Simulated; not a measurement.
**TiO2: one cell, many SCF starts**

How much does the result for TiO2 depend on the starting moments? The same cell is run from several starts. The cell (12 atoms) is TiO$_{2}$ in its deposited structure (space group Pbcn). Source: COD entry 1530026, which need not be the ambient phase.

Computed with an electronic-structure code (DFT PBE+U, PAW, plane waves, scalar-relativistic; U − J = 6.6 eV on Ti d, unless a step's input says otherwise).

## Step 1: The system as given

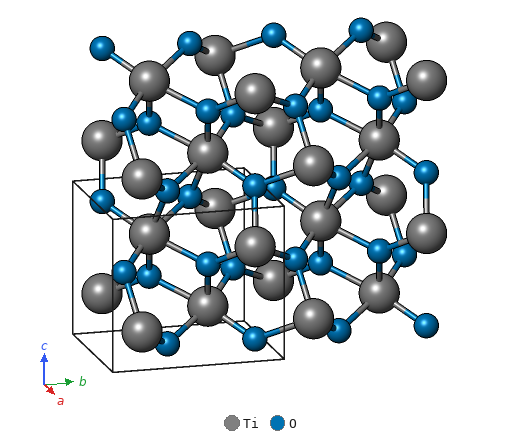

The starting structure, seen slightly off an axis (titanium grey, oxygen blue). 1×2×2 cells are drawn. Atoms on the faces are drawn again on the opposite ones.

Coordinates:

```cif
data_structure
_symmetry_space_group_name_H-M 'Pbcn'
_symmetry_Int_Tables_number 60
_cell_length_a 4.5318
_cell_length_b 5.5019
_cell_length_c 4.9063
_cell_angle_alpha 90.000
_cell_angle_beta 90.000
_cell_angle_gamma 90.000
_cell_volume 122.33
loop_
_atom_site_label
_atom_site_type_symbol
_atom_site_symmetry_multiplicity
_atom_site_Wyckoff_symbol
_atom_site_fract_x
_atom_site_fract_y
_atom_site_fract_z
_atom_site_occupancy
Ti1 Ti 4 c 0.00000 0.17040 0.25000 1
O1 O 8 d 0.27160 0.38140 0.41420 1
```

Labels such as O12 number the atoms in the order of the input file.

Planned first: parallel moments, plain SCF; opposed moments +--+, plain SCF; no spin polarisation; spin on, no moments given (the program may seed its own), plain SCF. Further starts follow from what these give.

A plain SCF has the search for lower states switched off and ends at the first converged state. 

Moments by site are taken inside atomic spheres; the rest lies between them.

## Step 2: Parallel moments, plain SCF

File input.yaml:

```yaml
crystal:
  lattice:
    - [4.5318, 0.0, 0.0]
    - [0.0, 5.5019, 0.0]
    - [0.0, 0.0, 4.9063]
  atoms:
    - { symbol: Ti, position: [0.0, 0.1704, 0.25], spin: 1.0 }
    - { symbol: Ti, position: [0.5, 0.3296, 0.75], spin: 1.0 }
    - { symbol: Ti, position: [0.0, 0.8296, 0.75], spin: 1.0 }
    - { symbol: Ti, position: [0.5, 0.6704, 0.25], spin: 1.0 }
    - { symbol: O, position: [0.2716, 0.3814, 0.4142] }
    - { symbol: O, position: [0.2284, 0.1186, 0.9142] }
    - { symbol: O, position: [0.7716, 0.1186, 0.5858] }
    - { symbol: O, position: [0.7284, 0.3814, 0.0858] }
    - { symbol: O, position: [0.7284, 0.6186, 0.5858] }
    - { symbol: O, position: [0.7716, 0.8814, 0.0858] }
    - { symbol: O, position: [0.2284, 0.8814, 0.4142] }
    - { symbol: O, position: [0.2716, 0.6186, 0.9142] }
magnetization:
  spin_polarized: true
hamiltonian:
  xc: pbe
  pseudopotentials: { kind: paw }
  hubbard: { sites: [{ species: Ti, l: d, u_eff: 6.6 }] }
basis:
  ecutwfc: 420
kpoints:
  mp_grid: { grid: [4, 3, 4] }
scf:
  occupations: { method: fermi_dirac, width: 0.1 }
  lower_state_search: "off"
output:
  forces: true
  stress: true
  write_density: true
  write_potential: true
  elf: true
  volumetric_format: npy
```

On the command line:

```bash
$ dft run input.yaml --threads 4 --pin off --max-ram 9216MiB --backend cpu --events-out ev --progress --plain --runs-dir out
```

Standard output, cut to the lines that bear on the results:

```text
Ti: projections on atomic orbitals take those of the free atom [Ne] 3s2 3p6 3d2 4s2, of charge +0.00 (hamiltonian.pseudopotentials.projection_atoms); the dataset's partial waves leave at most 4.1e-7 of an orbital's norm unspanned inside its sphere
O: projections on atomic orbitals take those of the free atom [He] 2s2 2p4, of charge +0.00 (hamiltonian.pseudopotentials.projection_atoms); the dataset's partial waves leave at most 1.9e-8 of an orbital's norm unspanned inside its sphere
[...]
Pseudopotentials: kind: paw
Pseudopotential: Ti, paw, valence charge 12, recommended cutoff 420 eV (normal), Ti.paw
Pseudopotential: O, paw, valence charge 6, recommended cutoff 420 eV (normal), O.paw
Functional definition: PBE
[...]
Crystal: 12 atoms, lattice volume = 122.331 Å³
Basis set: ecut = 420 eV, 2409 PW (Γ), exchange–correlation on 64×80×72 points (8 copies of the dense FFT grid, shifted against one another)
Bands: 62, of which v1, the nominal top of the filled ones, is band 48 counted from 1 (47 counted from 0)
Symmetry: 8 space group operations
Space group: Pbcn (ITA 60), of the structure as read, at distance tolerance 5.0e-5 Å
Magnetic group: BNS 60.417 (UNI 515), of the structure as read, at distance tolerance 5.0e-5 Å
k-points: 18 of 48
[...]
Starting moments: Σ|m| = 4 μB on 4 of 12 sites
[...]
SCF iter   1: F=—  HF=-14533.914422 eV  |F-HF|=—  |Δ(HF+E_count)|=         —  Δρ=7.83e-2 (↑7.83e-2 ↓6.56e-2)  dr2=1.68e1  dr2_m=2.15e0  M=0.000 μB ∫|m|=1.570 μB  β_m=0.30  ethr=3.10e-3  ⟨swp⟩=5.2  Hψ=8521  notcnv=0
[...]
SCF iter  15: F=-14533.136293 eV  HF=-14533.136293 eV  |F-HF|=2.29e-10  |Δ(HF+E_count)|=   4.41e-9  Δρ=3.88e-7 (↑3.88e-7 ↓3.83e-7)  dr2=7.18e-10  dr2_m=7.12e-12  M=0.000 μB ∫|m|=0.000 μB  ethr=7.97e-12  ⟨swp⟩=4.8  Hψ=10905  notcnv=0
WARN: the starting moments were not kept: the SCF closed with an absolute magnetisation of 5.6e-6 μB, where they sum to 4 μB in size (4 sites). That is at most 0.1 of that sum. Measured as dr2_m measures the in/out step, that magnetisation stands 2.6e-12 eV from none, at or under the [...]
SCF converged after 15 iterations
Magnetization: 0.0000 μB (48.0000 up, 48.0000 down)
Absolute magnetization: 0.0000 μB (∫|ρ↑−ρ↓|, with the PAW one-centre terms)
Spin contamination: 0.0000 ħ² per cell (⟨S²⟩ above its minimum at these occupations)
[...]
Free energy (F): -14533.136293 eV
[...]
E sigma→0 (E₀):  -14533.136293 eV
Entropy (-TS):   -0.000000 eV (-0.000 meV/atom)
Fermi energy:    11.307495 eV
[...]
--- Forces (eV/Å), atoms counted from 1 ---
  atom   1  Ti    -0.00000000    -0.36380722     0.00000000
  atom   2  Ti     0.00000000     0.36380722     0.00000000
  atom   3  Ti     0.00000000     0.36380722    -0.00000000
  atom   4  Ti    -0.00000000    -0.36380722    -0.00000000
  atom   5  O      0.21338785     0.35066840     0.27466871
  atom   6  O     -0.21338785    -0.35066840     0.27466871
  atom   7  O      0.21338785    -0.35066840    -0.27466871
  atom   8  O     -0.21338785     0.35066840    -0.27466871
[...]
--- Stress (GPa, compression-positive) ---
       12.252286       0.000000       0.000000
        0.000000      11.760565       0.000000
        0.000000       0.000000      12.933238
  P = ⅓ Tr σ = 12.3154 GPa (123.154 kbar)
--- Band table (eV; the first three rows and the last of 36) ---
[...]
Occupation matrices written to <dir>
```

Run time: 13 s. Hardware: 4 threads of Intel Xeon Platinum 8175M at 2.50GHz (Skylake/Cascade Lake), shared host; peak memory 0.73 GiB.

Result: non-magnetic, a gap of 3.36 eV on the k-mesh.

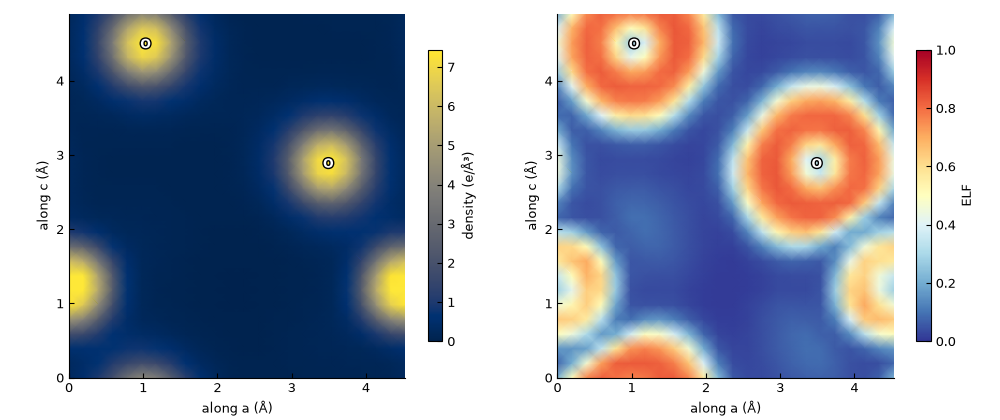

Density (left) and ELF (right) in a lattice plane of the grid's cell (edges 4.53 and 4.91 Å, at 0.119 of the third edge), which holds O. Only atoms in the plane are labelled; the density scale stops at 7.44 e/Å³. Both are smooth fields of the valence electrons: close to the nuclei they are not physical.

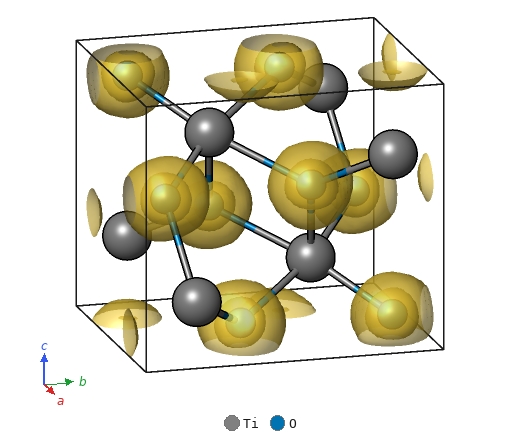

Surface of ELF = 0.78, drawn in one cell.

Maxima of ELF outside the ion cores: 0.84 in the shell around O, 0.6 Å from O; 0.84 beside O, off the lines to its neighbours, 0.7 Å from O.

## Step 3: Opposed moments +--+, plain SCF

Edit input.yaml of step 2 so:

```diff
@@ -7,4 +7,4 @@
     - { symbol: Ti, position: [0.0, 0.1704, 0.25], spin: 1.0 }
-    - { symbol: Ti, position: [0.5, 0.3296, 0.75], spin: 1.0 }
-    - { symbol: Ti, position: [0.0, 0.8296, 0.75], spin: 1.0 }
+    - { symbol: Ti, position: [0.5, 0.3296, 0.75], spin: -1.0 }
+    - { symbol: Ti, position: [0.0, 0.8296, 0.75], spin: -1.0 }
     - { symbol: Ti, position: [0.5, 0.6704, 0.25], spin: 1.0 }
@@ -34,5 +34 @@
   stress: true
-  write_density: true
-  write_potential: true
-  elf: true
-  volumetric_format: npy
```

On the command line:

```bash
$ dft run input.yaml --threads 4 --pin off --max-ram 9216MiB --backend cpu --events-out ev --progress --plain --runs-dir out
```

Standard output, cut to the lines that bear on the results:

```text
[... 14 lines as in an earlier run ...]
Symmetry: 4 space group operations
Space group: Pnc2 (ITA 30), of the structure as read, at distance tolerance 5.0e-5 Å
Magnetic group: BNS 60.420 (UNI 518), of the structure as read, at distance tolerance 5.0e-5 Å
k-points: 18 of 48 (time reversal used)
[... 6 lines as in an earlier run ...]
Starting moments: Σ|m| = 4 μB on 4 of 12 sites
Starting magnetic order: antiferromagnet; an inversion exchanges its spin sublattices: spin-degenerate at every k-point
[... 2 lines as in an earlier run ...]
SCF iter   1: F=—  HF=-14533.993549 eV  |F-HF|=—  |Δ(HF+E_count)|=         —  Δρ=7.04e-2 (↑7.04e-2 ↓7.04e-2)  dr2=1.66e1  dr2_m=1.90e0  M=-0.000 μB ∫|m|=1.263 μB  β_m=0.30  ethr=3.10e-3  ⟨swp⟩=5.1  Hψ=8585  notcnv=0
[...]
[... 1 line as in an earlier run ...]
[...]
spin-set hold released at iteration 8 (site moments contracting): the magnetisation degrees of freedom join the quasi-Newton model from the next iteration; the mixer history was flushed
[...]
SCF iter  17: F=-14533.136293 eV  HF=-14533.136293 eV  |F-HF|=2.58e-10  |Δ(HF+E_count)|=  1.16e-10  Δρ=2.89e-7 (↑2.89e-7 ↓2.86e-7)  dr2=3.40e-10  dr2_m=1.44e-11  M=0.000 μB ∫|m|=0.000 μB  ethr=3.22e-12  ⟨swp⟩=1.0  Hψ=5486  notcnv=0
WARN: the starting moments were not kept: the SCF closed with an absolute magnetisation of 7.9e-6 μB, where they sum to 4 μB in size (4 sites). That is at most 0.1 of that sum. Measured as dr2_m measures the in/out step, that magnetisation stands 6.5e-12 eV from none, at or under the [...]
SCF converged after 17 iterations
Magnetization: 0.0000 μB (48.0000 up, 48.0000 down)
Absolute magnetization: 0.0000 μB (∫|ρ↑−ρ↓|, with the PAW one-centre terms)
Spin contamination: 0.0000 ħ² per cell (⟨S²⟩ above its minimum at these occupations)
[...]
Free energy (F): -14533.136293 eV
[...]
E sigma→0 (E₀):  -14533.136293 eV
Entropy (-TS):   -0.000000 eV (-0.000 meV/atom)
Fermi energy:    11.307490 eV
[... 36 lines left out: energy terms, forces, stress ...]
Occupation matrices written to <dir>
```

Run time: 15 s. Hardware: 4 threads of Intel Xeon Platinum 8175M at 2.50GHz (Skylake/Cascade Lake), shared host; peak memory 0.66 GiB.

Nothing new: the 17 iterations lead to the state found in step 2 (non-magnetic).

## Step 4: No spin polarisation

Edit input.yaml of step 3 so:

```diff
@@ -6,6 +6,6 @@
   atoms:
-    - { symbol: Ti, position: [0.0, 0.1704, 0.25], spin: 1.0 }
-    - { symbol: Ti, position: [0.5, 0.3296, 0.75], spin: -1.0 }
-    - { symbol: Ti, position: [0.0, 0.8296, 0.75], spin: -1.0 }
-    - { symbol: Ti, position: [0.5, 0.6704, 0.25], spin: 1.0 }
+    - { symbol: Ti, position: [0.0, 0.1704, 0.25] }
+    - { symbol: Ti, position: [0.5, 0.3296, 0.75] }
+    - { symbol: Ti, position: [0.0, 0.8296, 0.75] }
+    - { symbol: Ti, position: [0.5, 0.6704, 0.25] }
     - { symbol: O, position: [0.2716, 0.3814, 0.4142] }
@@ -18,4 +18,2 @@
     - { symbol: O, position: [0.2716, 0.6186, 0.9142] }
-magnetization:
-  spin_polarized: true
 hamiltonian:
@@ -34 +32,5 @@
   stress: true
+  write_density: true
+  write_potential: true
+  elf: true
+  volumetric_format: npy
```

On the command line:

```bash
$ dft run input.yaml --threads 4 --pin off --max-ram 9216MiB --backend cpu --events-out ev --progress --plain --runs-dir out
```

Standard output, cut to the lines that bear on the results:

```text
[... 13 lines as in an earlier run ...]
Bands: 60, of which v1, the nominal top of the filled ones, is band 48 counted from 1 (47 counted from 0)
[... 8 lines as in an earlier run ...]
[...]
[... 2 lines as in an earlier run ...]
SCF iter   1: F=—  HF=-14535.605811 eV  |F-HF|=—  |Δ(HF+E_count)|=         —  Δρ=1.18e-1  dr2=1.76e1  ethr=3.10e-3  ⟨swp⟩=4.7  Hψ=3894  notcnv=0
[...]
SCF iter  10: F=-14533.136293 eV  HF=-14533.136293 eV  |F-HF|=4.79e-9  |Δ(HF+E_count)|=   1.16e-7  Δρ=1.93e-6  dr2=5.49e-9  ethr=1.04e-10  ⟨swp⟩=8.5  Hψ=6214  notcnv=0
[...]
SCF converged after 10 iterations
Free energy (F): -14533.136293 eV
[...]
E sigma→0 (E₀):  -14533.136293 eV
Entropy (-TS):   -0.000000 eV (-0.000 meV/atom)
Fermi energy:    11.307489 eV
[... 41 lines left out: energy terms, forces, stress, bands ...]
Occupation matrices written to <dir>
```

Wall time 4.6 s (4 threads of Intel Xeon Platinum 8175M at 2.50GHz (Skylake/Cascade Lake), shared host); peak memory 0.62 GiB.

Nothing new: the 10 iterations lead to the state found in step 2 (non-magnetic).

## Step 5: Spin on, no moments given (the program may seed its own), plain SCF

Edit input.yaml of step 4 so:

```diff
@@ -36 +36,3 @@
   volumetric_format: npy
+magnetization:
+  spin_polarized: true
```

On the command line:

```bash
$ dft run input.yaml --threads 4 --pin off --max-ram 9216MiB --backend cpu --events-out ev --progress --plain --runs-dir out
```

Standard output, cut to the lines that bear on the results:

```text
[... 2 lines as in an earlier run ...]
band count auto-derived: 64 (N_el = 96.0; filled up to band 48; 60 by the electrons, moments and atoms)
[... 11 lines as in an earlier run ...]
Bands: 64, of which v1, the nominal top of the filled ones, is band 48 counted from 1 (47 counted from 0)
[... 11 lines as in an earlier run ...]
SCF iter   1: F=—  HF=-14535.605322 eV  |F-HF|=—  |Δ(HF+E_count)|=         —  Δρ=5.87e-2 (↑5.87e-2 ↓5.87e-2)  dr2=1.76e1  dr2_m=0.00e0  M=0.000 μB ∫|m|=0.000 μB  β_m=0.30  ethr=3.10e-3  ⟨swp⟩=5.0  Hψ=4447  notcnv=0
[...]
[... 1 line as in an earlier run ...]
[...]
SCF iter  13: F=-14533.136293 eV  HF=-14533.136293 eV  |F-HF|=5.45e-9  |Δ(HF+E_count)|=   7.91e-8  Δρ=1.51e-6 (↑1.51e-6 ↓1.51e-6)  dr2=1.13e-8  dr2_m=0.00e0  M=0.000 μB ∫|m|=0.000 μB  ethr=1.04e-10  ⟨swp⟩=12.6  Hψ=6535  notcnv=0
[...]
SCF converged after 13 iterations
Magnetization: 0.0000 μB (48.0000 up, 48.0000 down)
Absolute magnetization: 0.0000 μB (∫|ρ↑−ρ↓|)
Spin contamination: 0.0000 ħ² per cell (⟨S²⟩ above its minimum at these occupations)
[...]
Free energy (F): -14533.136293 eV
[...]
E sigma→0 (E₀):  -14533.136293 eV
Entropy (-TS):   -0.000000 eV (-0.000 meV/atom)
Fermi energy:    11.307497 eV
[... 41 lines left out: energy terms, forces, stress, bands ...]
Occupation matrices written to <dir>
```

Wall time 5.7 s (4 threads of Intel Xeon Platinum 8175M at 2.50GHz (Skylake/Cascade Lake), shared host); peak memory 0.7 GiB.

The run ends in the same state as step 2 (non-magnetic); it took 13 iterations.

## Step 6: Parallel moments scaled by 1.5, plain SCF

Edit input.yaml of step 5 so:

```diff
@@ -6,6 +6,6 @@
   atoms:
-    - { symbol: Ti, position: [0.0, 0.1704, 0.25] }
-    - { symbol: Ti, position: [0.5, 0.3296, 0.75] }
-    - { symbol: Ti, position: [0.0, 0.8296, 0.75] }
-    - { symbol: Ti, position: [0.5, 0.6704, 0.25] }
+    - { symbol: Ti, position: [0.0, 0.1704, 0.25], spin: 1.5 }
+    - { symbol: Ti, position: [0.5, 0.3296, 0.75], spin: 1.5 }
+    - { symbol: Ti, position: [0.0, 0.8296, 0.75], spin: 1.5 }
+    - { symbol: Ti, position: [0.5, 0.6704, 0.25], spin: 1.5 }
     - { symbol: O, position: [0.2716, 0.3814, 0.4142] }
@@ -18,2 +18,4 @@
     - { symbol: O, position: [0.2716, 0.6186, 0.9142] }
+magnetization:
+  spin_polarized: true
 hamiltonian:
@@ -36,3 +38 @@
   volumetric_format: npy
-magnetization:
-  spin_polarized: true
```

On the command line:

```bash
$ dft run input.yaml --threads 4 --pin off --max-ram 9216MiB --backend cpu --events-out ev --progress --plain --runs-dir out
```

Standard output, cut to the lines that bear on the results:

```text
[... 13 lines as in an earlier run ...]
Bands: 63, of which v1, the nominal top of the filled ones, is band 48 counted from 1 (47 counted from 0)
[... 10 lines as in an earlier run ...]
Starting moments: Σ|m| = 6 μB on 4 of 12 sites
[... 2 lines as in an earlier run ...]
SCF iter   1: F=—  HF=-14531.802892 eV  |F-HF|=—  |Δ(HF+E_count)|=         —  Δρ=9.29e-2 (↑9.29e-2 ↓7.87e-2)  dr2=1.57e1  dr2_m=4.82e0  M=0.000 μB ∫|m|=2.387 μB  β_m=0.30  ethr=3.10e-3  ⟨swp⟩=5.3  Hψ=8589  notcnv=0
[...]
[... 1 line as in an earlier run ...]
[...]
spin-set hold released at iteration 7 (site moments contracting): the magnetisation degrees of freedom join the quasi-Newton model from the next iteration; the mixer history was flushed
[...]
SCF iter  15: F=-14533.136293 eV  HF=-14533.136293 eV  |F-HF|=4.51e-10  |Δ(HF+E_count)|=   1.02e-8  Δρ=5.52e-7 (↑5.52e-7 ↓4.59e-7)  dr2=1.07e-9  dr2_m=3.25e-11  M=-0.000 μB ∫|m|=0.000 μB  ethr=9.71e-12  ⟨swp⟩=5.0  Hψ=11322  notcnv=0
WARN: the starting moments were not kept: the SCF closed with an absolute magnetisation of 1.6e-5 μB, where they sum to 6 μB in size (4 sites). That is at most 0.1 of that sum. Measured as dr2_m measures the in/out step, that magnetisation stands 2.6e-11 eV from none, at or under the [...]
SCF converged after 15 iterations
Magnetization: -0.0000 μB (48.0000 up, 48.0000 down)
Absolute magnetization: 0.0000 μB (∫|ρ↑−ρ↓|, with the PAW one-centre terms)
Spin contamination: 0.0000 ħ² per cell (⟨S²⟩ above its minimum at these occupations)
[...]
Free energy (F): -14533.136293 eV
[...]
E sigma→0 (E₀):  -14533.136293 eV
Entropy (-TS):   -0.000000 eV (-0.000 meV/atom)
Fermi energy:    11.307494 eV
[... 41 lines left out: energy terms, forces, stress, bands ...]
Occupation matrices written to <dir>
```

It took 12 s on 4 threads of Intel Xeon Platinum 8175M at 2.50GHz (Skylake/Cascade Lake), shared host; peak memory 0.74 GiB.

Nothing new: the 15 iterations lead to the state found in step 2 (non-magnetic).

## Step 7: The runs side by side

```csv
step,iterations,state,moments of Ti1 Ti2 Ti3 Ti4 (μB),total (μB),gap (eV),pressure (GPa),above lowest (meV/atom)
2,15,1,0.00 0.00 0.00 0.00,0.00,3.36,12.3,0.0
3,17,1,0.00 0.00 0.00 0.00,0.00,3.36,12.3,0.0
4,10,1,0.00 0.00 0.00 0.00,0.00,3.36,12.3,0.0
5,13,1,0.00 0.00 0.00 0.00,0.00,3.36,12.3,0.0
6,15,1,0.00 0.00 0.00 0.00,0.00,3.36,12.3,0.0
```

States are numbered from the lowest. Starts by step: 2 parallel moments, plain SCF; 3 opposed moments +--+, plain SCF; 4 no spin polarisation; 5 spin on, no moments given (the program may seed its own), plain SCF; 6 parallel moments scaled by 1.5, plain SCF.

The 5 runs of this session took 50 s in all, from 4.6 s to 15 s each.

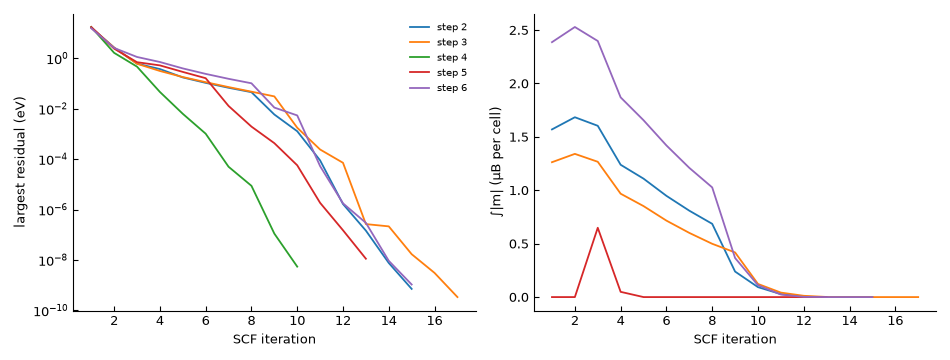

Residual and absolute moment along the iterations.

## Step 8: Summary of results

| quantity | value |
| --- | --- |
| distinct states | 1 from 5 converged runs |
| lowest state | non-magnetic |
| total moment | 0.00 μB per cell |
| gap on the k-mesh | 3.36 eV |
| pressure | 12.3 GPa |
| largest force | 0.494 eV/Å |

**Reading.** The 5 converged runs end in 1 distinct state. Spin polarisation gains nothing here: every starting moment dies out. The search isn't exhaustive: larger magnetic cells and non-collinear orders weren't tried.
